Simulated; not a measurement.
## Single-point calculation of GdZn

- system: GdZn (4 atoms in the cell)
- method: DFT PBE+U, scalar-relativistic, plane waves, PAW, Ueff = 6 eV on Gd f, spin-polarised

The structure derives from an entry of the Crystallography Open Database. Figures and captions count atoms from 1; the log counts them from 0 in places.

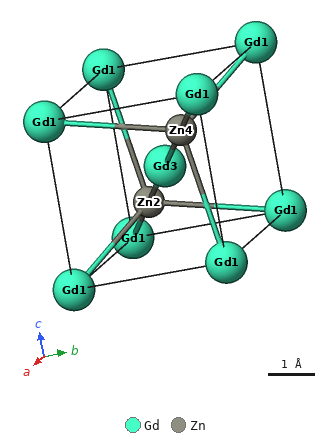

Figure 1. The structure as given in the input (ball-and-stick view of the cell of the calculation, seen slightly off an axis; atoms are numbered from 1 in the order of the input).

Input
```yaml
crystal:
  lattice:
    - [0.0, 3.610876357, 3.610876357]
    - [3.610876357, 0.0, 3.610876357]
    - [3.610876357, 3.610876357, 0.0]
  atoms:
    - { symbol: Gd, position: [0.0, 0.0, 0.0], spin: 7.0 }
    - { symbol: Zn, position: [0.25, 0.25, 0.25] }
    - { symbol: Gd, position: [0.5, 0.5, 0.5], spin: -7.0 }
    - { symbol: Zn, position: [0.75, 0.75, 0.75] }
basis:
  ecutwfc: 420
  ecutrho_ratio: 4
kpoints:
  mp_grid: { grid: [4, 4, 4] }
hamiltonian:
  xc: pbe
  hubbard: { sites: [{ species: Gd, l: f, u_eff: 6.0 }] }
scf:
  occupations: { method: gaussian, width: 0.05 }
output:
  forces: true
  stress: true
  eigenvalues: true
  populations: true
  hubbard: { sites: [{ species: Gd, l: f }] }
magnetization:
  spin_polarized: true
```

Command:
```bash
dft run input.yaml --threads 2 --pin off --max-ram 5120MiB --backend cpu --events-out ev --progress --plain --runs-dir out
```

Output
```
Gd: projections on atomic orbitals take those of the free atom [Kr 4d10] 4f7 5s2 5p6 5d1 6s2, of charge +0.00 (hamiltonian.pseudopotentials.projection_atoms); the dataset's partial waves leave at most 2.5e-4 of an orbital's norm unspanned inside its sphere
Zn: projections on atomic orbitals take those of the free atom [Ar] 3d10 4s2, of charge +0.00 (hamiltonian.pseudopotentials.projection_atoms); the dataset's partial waves leave at most 6.8e-7 of an orbital's norm unspanned inside its sphere
Engine: dft, x86_64-unknown-linux-gnu
Pseudopotentials: kind: paw
Pseudopotential: Gd, paw, valence charge 18, recommended cutoff 420 eV (normal), Gd.paw
Pseudopotential: Zn, paw, valence charge 12, recommended cutoff 420 eV (normal), Zn.paw
Functional definition: PBE
  parameter kappa = 0.804
  parameter beta = 0.06672455060314922
  exchange = pbe_x(kappa = kappa, mu = beta*pi^2/3)
  correlation = pbe_c(beta = beta)
Crystal: 4 atoms, lattice volume = 94.160 Å³
Basis set: ecut = 420 eV, 1837 PW (Γ), exchange–correlation on 72×72×72 points (8 copies of the dense FFT grid, shifted against one another)
Bands: 45, of which v1, the nominal top of the filled ones, is band 30 counted from 1 (29 counted from 0)
Symmetry: 48 space group operations
Space group: Fm-3m (ITA 225), of the structure as read, at distance tolerance 4.5e-5 Å
Magnetic group: BNS 225.121 (UNI 1623), of the structure as read, at distance tolerance 4.5e-5 Å
k-points: 8 of 64
Non-local potential: Gd, projectors of the file, l = 0: 3, l = 1: 2, l = 2: 2, l = 3: 3
Non-local potential: Zn, projectors of the file, l = 0: 2, l = 1: 2, l = 2: 3, l = 3: 1
PAW form: soft (Blöchl's): semilocal exchange-correlation on the pseudo side does not see the compensation charge
PAW one-centre angular grid: Gd, 590 points (default); XC on 64 Gauss nodes
PAW one-centre angular grid: Zn, 590 points (default); XC on 64 Gauss nodes
Initial density: superposition of atomic densities (chi_scale 0.1, normalization cell)
Starting moments: Σ|m| = 14 μB on 2 of 4 sites
Starting magnetic order: antiferromagnet; a translation exchanges its spin sublattices: spin-degenerate at every k-point
Initial wavefunctions: pseudopotential atomic-orbital guess
Functional: x = pbe(κ = 0.804, μ = 0.2195149727645171), c = pbe(β = 0.06672455060314922)
SCF iter   1: F=—  HF=-25301.841699 eV  |F-HF|=—  |Δ(HF+E_count)|=         —  Δρ=3.86e-2 (↑3.86e-2 ↓3.86e-2)  dr2=2.51e0  dr2_m=6.02e-1  M=0.000 μB ∫|m|=14.323 μB  β_m=0.30  ethr=3.10e-3  ⟨swp⟩=6.0  Hψ=1323  notcnv=0  defer=7
Mixer restart at iter 1: flushing history
preconditioner: auto → Resta (q_TF=auto, 2.531 Å⁻¹)  ε∞=7.5  [insulator: Δε(μ)=0.076 eV  Ē_g=11.248 eV  σ=0.050 eV  W_gap=0.62  n_scr=26 (ndim 8)  ℏωp=28.6 eV  f_vac=0.000  D(μ)=9.71/eV (n_scr^D=136)  ε∞_Penn≈7.5]
spin=Collinear: Resta preconditioning applied to the charge; magnetization (m = ρ↑ − ρ↓) channel mixes plain (no charge-response kernel on spin).
SCF iter   2: F=—  HF=-25302.282036 eV  |F-HF|=—  |Δ(HF+E_count)|=   4.40e-1  Δρ=2.69e-2 (↑2.69e-2 ↓2.69e-2)  dr2=8.96e-1  dr2_m=4.17e-1  M=0.000 μB ∫|m|=14.409 μB  β_m=0.58  ethr=3.10e-3  ⟨swp⟩=2.1  Hψ=601  notcnv=0  defer=73
preconditioner: auto → Kerker (q_TF=auto, 2.531 Å⁻¹)  [metal: Δε(μ)=0.031 eV  Ē_g=11.568 eV  σ=0.050 eV  W_gap=0.32  n_scr=26 (ndim 8)  ℏωp=28.6 eV  f_vac=0.000  D(μ)=11.36/eV (n_scr^D=168)]
spin=Collinear: Kerker preconditioning applied to the charge; magnetization (m = ρ↑ − ρ↓) channel mixes plain (no charge-response kernel on spin).
SCF iter   3: F=—  HF=-25303.496328 eV  |F-HF|=—  |Δ(HF+E_count)|=    1.21e0  Δρ=1.44e-2 (↑1.44e-2 ↓1.44e-2)  dr2=4.06e-1  dr2_m=6.24e-2  M=0.000 μB ∫|m|=14.543 μB  β_m=0.61  ethr=1.49e-3  ⟨swp⟩=3.1  Hψ=735  notcnv=0  defer=76
SCF iter   4: F=—  HF=-25303.457384 eV  |F-HF|=—  |Δ(HF+E_count)|=   3.89e-2  Δρ=4.28e-3 (↑4.28e-3 ↓4.28e-3)  dr2=2.08e-2  dr2_m=7.35e-3  M=0.000 μB ∫|m|=14.578 μB  β_m=0.57  ethr=6.77e-4  ⟨swp⟩=2.9  Hψ=603  notcnv=0  defer=76
SCF iter   5: F=—  HF=-25303.486986 eV  |F-HF|=—  |Δ(HF+E_count)|=   2.96e-2  Δρ=1.37e-3 (↑1.37e-3 ↓1.37e-3)  dr2=4.91e-3  dr2_m=4.10e-5  M=0.000 μB ∫|m|=14.579 μB  β_m=0.78  ethr=3.47e-5  ⟨swp⟩=2.0  Hψ=653  notcnv=0  defer=76
SCF iter   6: F=—  HF=-25303.489110 eV  |F-HF|=—  |Δ(HF+E_count)|=   2.12e-3  Δρ=2.47e-4 (↑2.47e-4 ↓2.47e-4)  dr2=1.90e-4  dr2_m=3.43e-6  M=0.000 μB ∫|m|=14.589 μB  β_m=0.89  ethr=8.19e-6  ⟨swp⟩=2.0  Hψ=618  notcnv=0  defer=76
SCF iter   7: F=—  HF=-25303.489109 eV  |F-HF|=—  |Δ(HF+E_count)|=   6.77e-7  Δρ=1.21e-4 (↑1.21e-4 ↓1.21e-4)  dr2=3.88e-5  dr2_m=3.50e-6  M=0.000 μB ∫|m|=14.594 μB  β_m=0.82  ethr=3.16e-7  ⟨swp⟩=2.6  Hψ=628  notcnv=0  defer=75
SCF iter   8: F=—  HF=-25303.489117 eV  |F-HF|=—  |Δ(HF+E_count)|=   7.84e-6  Δρ=3.62e-5 (↑3.62e-5 ↓3.62e-5)  dr2=4.86e-6  dr2_m=1.62e-7  M=0.000 μB ∫|m|=14.593 μB  β_m=0.91  ethr=6.47e-8  ⟨swp⟩=2.0  Hψ=601  notcnv=0  defer=75
SCF iter   9: F=—  HF=-25303.489117 eV  |F-HF|=—  |Δ(HF+E_count)|=   8.35e-8  Δρ=7.30e-6 (↑7.30e-6 ↓7.30e-6)  dr2=1.40e-7  dr2_m=1.06e-8  M=0.000 μB ∫|m|=14.593 μB  β_m=0.95  ethr=8.10e-9  ⟨swp⟩=2.1  Hψ=600  notcnv=0  defer=75
SCF iter  10: F=-25303.489117 eV  HF=-25303.489117 eV  |F-HF|=3.27e-11  |Δ(HF+E_count)|=   9.20e-8  Δρ=2.22e-6 (↑2.22e-6 ↓2.22e-6)  dr2=5.75e-9  dr2_m=2.19e-9  M=0.000 μB ∫|m|=14.593 μB  ethr=1.67e-10  ⟨swp⟩=11.0  Hψ=2200  notcnv=0
SCF 1 converged in 10 iterations: F = -25303.489117 eV  dr2 = 5.75e-9
  greatest PAW one-centre occupation: 0.999 electrons in one spin orbital (limit 2), on the Gd atom at site 2 (counted from 0), in its partial waves of l = 0
```

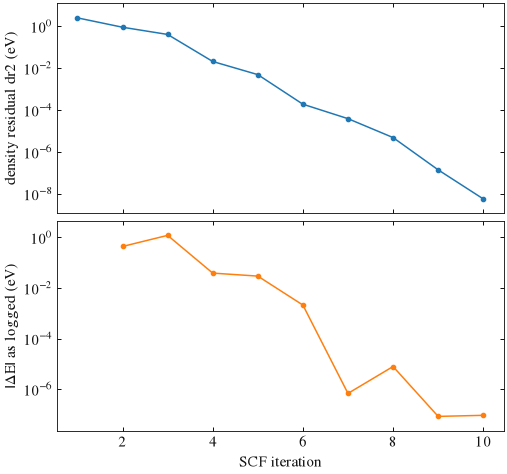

Figure 2. Convergence of the self-consistent field: density residual dr2 and size of the energy change against the SCF iteration. The residual falls at every step.

```
WARN: an SCF from ferromagnetic starting moments (-7.00, 0.00, -7.00, 0.00 Bohr magnetons, atom by atom) was not made, by what the run has read of turns of its moments that order reads lower: the deck asks for what bars it, or types moments that do (magnetization.spin_polarized, in the input reference, names some of the keys), or the run goes by scf.lower_state_search: light, the default, which as a rule tries one only behind a close that has lost an order of both signs, or on which an open d or half-filled 4f shell of a PAW file has lost a moment that was set nearer to Hund's than to what is left; or, under a Hubbard U, one that names an f shell that the input leaves bare beside given moments, or a larger moment for a shell of low spin that is given one. standard, with a start from the atoms, tries one behind each close (in a relaxation, ahead of its steps or at their end). To set out from that order, type those moments (crystal.atoms[].spin; where shells were raised to Hund's moment, beside crystal.symmetry.detect: false) under scf.lower_state_search: light. The bands of the close that named these starting moments, or of the one ahead of a search that led to it (under cold or Methfessel-Paxton smearing those of the Gaussian ahead of it) read a cost of -161.46 meV for the turn to them, carried on from a small turn
SCF converged after 10 iterations
Magnetization: 0.0000 μB (30.0000 up, 30.0000 down)
Absolute magnetization: 14.5959 μB (∫|ρ↑−ρ↓|, with the PAW one-centre terms)
Spin contamination: 7.1043 ħ² per cell (⟨S²⟩ above its minimum at these occupations)
Per-site moments (μB) at R_I (Å): [(7.148497776813389, 1.2899331452232257), (-2.1735499486758687e-16, 1.2899331452232257), (-7.148497776813388, 1.2899331452232254), (2.1735499486758707e-16, 1.2899331452232254)]
Free energy (F): -25303.489117 eV
Harris-Foulkes:  -25303.489117 eV  (|F-HF|=3.27e-11)
Internal energy: -25303.479861 eV  (E = F + TS)
E sigma→0 (E₀):  -25303.484489 eV
Entropy (-TS):   -0.009256 eV (-2.314 meV/atom)
Fermi energy:    12.105627 eV
--- Per-component energies (eV) ---
  E_band       = 11.728207
  E_kinetic    = 1071.559022
  E_local      = -7189.324137  (includes V_loc(G=0)·N_el)
  E_nonlocal   = 1786.912706
  E_hartree    = 2988.895657
  E_xc         = -744.341294
  E_vxc        = -613.876405  (∫ρ·V_xc dr)
  E_hubbard    = 0.105435  (on-site DFT+U / exact-exchange correction)
  E_vhub       = -41.860067  (the Hubbard potential's part of the band-sum identity)
  E_paw        = -16540.457304  (= ΣΔE_a)
  E_vpaw       = -979.471800  (= ΣTr[D̂ρ^β])
  E_aug_tail   = -0.000694  (compensation charges beyond the density's cutoff)
  E_ewald      = -6676.829251
  E_smearing   = -0.009256  (= −TS)
  E_closure    = -0.000000  (closes the sum)
  Σ components = -25303.489117   (vs F -25303.489117, Δ=0.00e0)
--- Forces (eV/Å), atoms counted from 1 ---
  atom   1  Gd    -0.00000000     0.00000000     0.00000000
  atom   2  Zn     0.00000000    -0.00000000    -0.00000000
  atom   3  Gd     0.00000000    -0.00000000     0.00000000
  atom   4  Zn     0.00000000     0.00000000     0.00000000
  max |Σ_I F_I| component: 2.61e-28 eV/Å
--- Stress (GPa, compression-positive) ---
        0.019230       0.000000      -0.000000
       -0.000000       0.019230      -0.000000
        0.000000       0.000000       0.019230
  P = ⅓ Tr σ = 0.0192 GPa (0.192 kbar)
--- Band table (eV; the first three rows and the last of 16) ---
  k-point 0 ↑: bands = ["-33.4239", "-30.2786", "-10.7961", "-10.7961", "-10.7961", "-8.4661", "-8.4661", "-8.4661", "3.8236", "3.8376", "3.8376", "3.8376", "3.8495", "3.8495", "3.8495", "5.0577", "5.0577", "5.1651", "5.1733", "5.1733", "5.1733", "5.2411", "5.2411", "5.2411", "5.3751", "5.3751", "10.1140", "10.1140", "10.1140", "11.4405", "11.9328", "11.9328", "14.9926", "14.9926", "14.9926", "15.1373", "15.1373", "15.1373", "15.3328", "16.6670", "16.6670", "16.6670", "17.1358", "17.1358", "17.1358"]
  k-point 1 ↑: bands = ["-33.4235", "-30.2787", "-10.8021", "-10.7941", "-10.7941", "-8.4889", "-8.4752", "-8.4752", "3.8246", "3.8326", "3.8372", "3.8372", "3.8402", "3.8402", "3.8498", "5.1160", "5.1160", "5.1335", "5.1755", "5.1755", "5.2282", "5.2282", "5.2361", "5.3270", "5.3270", "5.8820", "8.8311", "10.6739", "10.6739", "12.0713", "12.0713", "13.5785", "13.8350", "14.7164", "14.7164", "15.1256", "15.1256", "15.1387", "15.1638", "15.4145", "15.5235", "15.5235", "15.8130", "15.9274", "15.9274"]
  k-point 2 ↑: bands = ["-33.4231", "-30.2787", "-10.8083", "-10.7921", "-10.7921", "-8.5109", "-8.4844", "-8.4844", "3.8233", "3.8280", "3.8310", "3.8310", "3.8368", "3.8368", "3.8500", "5.1565", "5.1893", "5.1930", "5.1930", "5.1978", "5.1978", "5.2246", "5.2246", "5.2326", "5.2326", "7.4314", "7.4701", "11.7320", "11.7320", "12.0632", "12.0632", "12.6971", "13.2885", "13.7965", "13.7965", "14.7243", "14.7243", "15.1005", "15.1402", "15.1668", "15.1668", "15.2719", "15.3003", "15.3003", "17.6474"]
  k-point 7 ↓: bands = ["-33.4230", "-30.2784", "-10.8200", "-10.8200", "-10.7958", "-8.4906", "-8.4729", "-8.4729", "3.8276", "3.8302", "3.8302", "3.8319", "3.8348", "3.8348", "3.8393", "5.1233", "5.1380", "5.1447", "5.1447", "5.1960", "5.1960", "5.2057", "5.2275", "5.2977", "5.2977", "8.1345", "8.1345", "9.8781", "9.9273", "12.7222", "12.7222", "12.9197", "13.1152", "13.6944", "14.4984", "15.1182", "15.1197", "15.1197", "15.1327", "15.1451", "15.1521", "15.1521", "15.7752", "15.7752", "17.9890"]
Occupation matrices written to [file]
--- Löwdin populations: 4 sites ---
  site symbol       q [e]    m [muB]
     0     Gd     18.6267     7.3988
     1     Zn     11.0220     0.0000
     2     Gd     18.6267    -7.3988
     3     Zn     11.0220     0.0000
  spilling = 0.011710 (of n_electrons = 60.000000)
--- Occupation matrices: 2 shells (run DFT+U table (all-electron-ortho-atomic); ε = 2.07e-3) ---
  Gd0 f_4F: site group Oh (m-3m)
  Gd0 f_4F up     Tr n = 6.9971  λ = 0.999 0.999 0.999 0.999 1.000 1.000 1.000  [7× z3 0.14 (T1u 0.43) T1u(0.43)]
  Gd0 f_4F dn     Tr n = 0.0147  λ = 0.001 0.001 0.001 0.002 0.004 0.004 0.004  [7× z3 0.14 (T1u 0.43) T1u(0.43)]
  Gd2 f_4F: site group Oh (m-3m)
  Gd2 f_4F up     Tr n = 0.0147  λ = 0.001 0.001 0.001 0.002 0.004 0.004 0.004  [7× z3 0.14 (T1u 0.43) T1u(0.43)]
  Gd2 f_4F dn     Tr n = 6.9971  λ = 0.999 0.999 0.999 0.999 1.000 1.000 1.000  [7× z3 0.14 (T1u 0.43) T1u(0.43)]
  Tr n, λ and their labels are of the run-group-symmetrised matrices; stabiliser: 96 of 192 elements of G0×{1,Θ} (closed), max defect 3.9e-15 at τ = 4.4e-4
```

File populations.tsv
```
# site	symbol	l	j	q_up	q_dn
# orbitals = lowdin
# n_electrons = 60.000000
# spilling = 0.011710
# projection_atom_Gd: [Kr 4d10] 4f7 5s2 5p6 5d1 6s2
# projection_atom_Zn: [Ar] 3d10 4s2
0	Gd	0_5S	-	0.986006	0.988264
0	Gd	0_6S	-	0.464858	0.414909
0	Gd	1_5P	-	2.990577	2.987835
0	Gd	2_5D	-	1.573415	1.206199
0	Gd	3_4F	-	6.997901	0.016725
1	Zn	0_4S	-	0.539483	0.539483
1	Zn	2_3D	-	4.971522	4.971522
2	Gd	0_5S	-	0.988264	0.986006
2	Gd	0_6S	-	0.414909	0.464858
2	Gd	1_5P	-	2.987835	2.990577
2	Gd	2_5D	-	1.206199	1.573415
2	Gd	3_4F	-	0.016725	6.997901
3	Zn	0_4S	-	0.539483	0.539483
3	Zn	2_3D	-	4.971522	4.971522
```

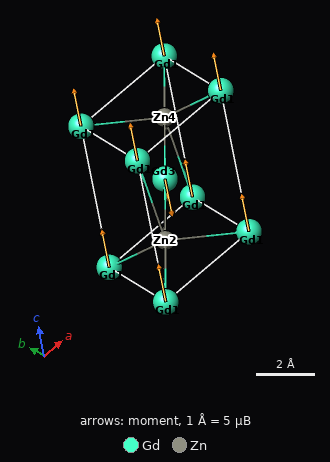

Figure 3. Magnetic moments of the sites as orange arrows (ball-and-stick view of the cell of the calculation, seen slightly off an axis; atoms are numbered from 1 in the order of the input); small moments hardly show. The run is collinear, so the axis drawn is arbitrary. Site moments: Gd1 (7.15 μB); Gd3 (−7.15 μB). They are counted near the atoms and needn't add up to the moment of the cell.

Key numbers

| quantity | value |
| --- | --- |
| outcome | converged |
| space group (tolerance 0.01 Å) | Pm-3m (221) |
| electrons treated | 60 |
| free energy | −25303.4891 eV |
| Fermi energy | 12.106 eV |
| gap on the k-point mesh | none (metallic) |
| net moment of the cell | 0.00 μB |
| integrated absolute moment | 14.60 μB |
| pressure | 0.02 GPa |
| largest force (length of the vector) | under 0.001 eV/Å |
| hardware | 2 threads of AMD EPYC (Zen 3), 32 GiB of memory available, shared host |
| wall time | 5.4 s (CPU time 9.4 s) |
| peak memory | 0.53 GiB |

Remarks

The electronic state found may not be the lowest one. Warnings of the run: another magnetic order may lie lower. DFT+U on an f shell has many self-consistent states, and spin–orbit coupling is left out here.
